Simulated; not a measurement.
# Infrared and Raman spectrum of AlP from first principles

AlP (space group P6₃mc, No. 186), a = 3.829 Å and c = 6.289 Å. The modes were computed with LDA by linear response. Each line is drawn with a width of 10 cm⁻¹, chosen for the plot; the lines are those of transverse modes, and the longitudinal ones of polar modes lie higher.

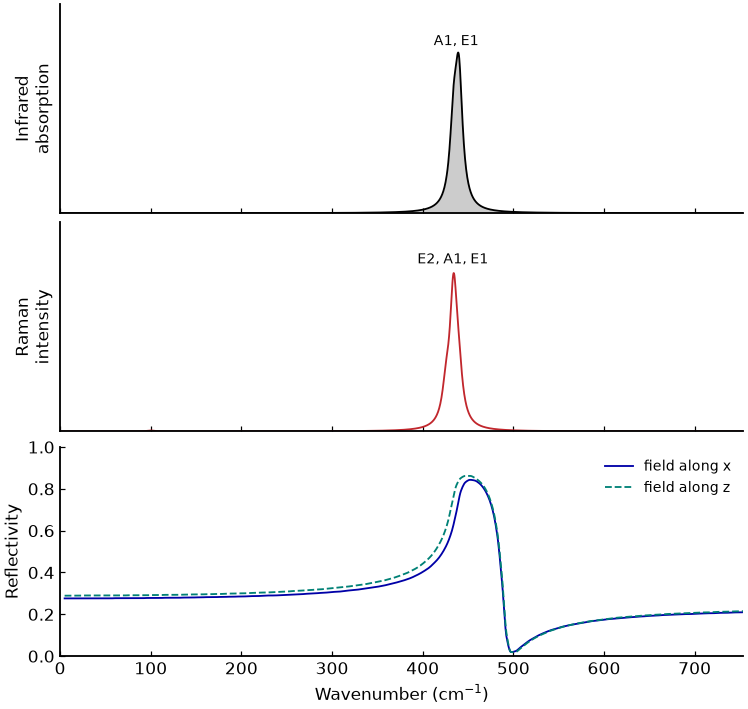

## Exercises

1. At which wavenumber is the strongest infrared line?
2. How many lines does the infrared spectrum show, counting those above 3 % of the strongest?
3. Is there a mode that shows in both spectra, and what does that say about the crystal?

## Answers

1. 439.9 cm⁻¹.
2. Two, although there are 9 optical modes at the zone centre.
3. Yes, at 434 and 440 cm⁻¹, so the crystal has no centre of inversion.

| frequency (cm⁻¹) | modes | infrared (strongest = 100) | Raman (strongest = 100) |
| --- | --- | --- | --- |
| 100.2 | 2 | 0 | 0.7 |
| 335.9 | 1 | 0 | 0 |
| 399.7 | 1 | 0 | 0 |
| 425.8 | 2 | 0 | 23 |
| 434.1 | 1 | 58 | 100 |
| 439.9 | 2 | 100 | 26 |

With the field along x more than 80 % of the light is reflected from about 445 to 470 cm⁻¹: the reststrahlen band. The reflectivity treats each mode as an oscillator whose damping is assumed to be 2 % of its frequency.

AlP normally takes another structure (F4̄3m).

Measured cost: 1.9 min on 4 threads of Arm Neoverse V2, shared host (DFPT phonons and Raman tensors, LDA, AlP, 4 atoms, k-mesh 9×9×4, cutoff 489.8 eV).
